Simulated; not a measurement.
# Light absorbed by a sheet of SiSe₂

A sheet of SiSe₂, a = 3.508 Å in the plane. Its cell was built from a single layer of SnSe₂, with all Sn replaced by Si. The program computed the response with PBE, from independent transitions between the bands, on a mesh of 15 × 15 × 1 k-points, with Gaussian lines of 0.08 eV full width, widened afterwards by a Gaussian of 0.20 eV. The curve is for a free sheet in a vacuum, with light falling on it at a right angle.

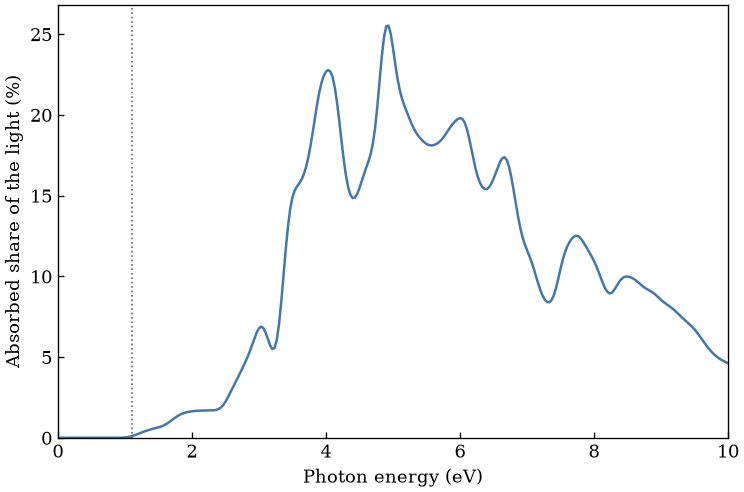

The dotted line marks the smallest vertical gap on the mesh, 1.11 eV. In the range drawn absorption is strongest at 4.9 eV, where the sheet takes up 25.5 % of the light. The first maximum lies at 3.0 eV with 6.9 %. At 2 eV it absorbs 1.6 %.

The attraction between electron and hole, which binds excitons especially strongly in sheets, is left out. Local fields are left out too. The smallest gap of all, 0.57 eV on the mesh, is indirect; the weak absorption that sets in there needs phonons and is missing here. PBE as a rule gives too small a gap, which the missing attraction, strong in sheets, offsets in part. Whether the sheet is stable in this form isn't tested.

Cost of the run (SCF and optical response, PBE, SiSe2, 3 atoms, k-mesh 9×9×1, cutoff 420 eV, dense mesh 15×15×1): 17 s of wall time on 4 threads of Arm Neoverse V2, shared host.
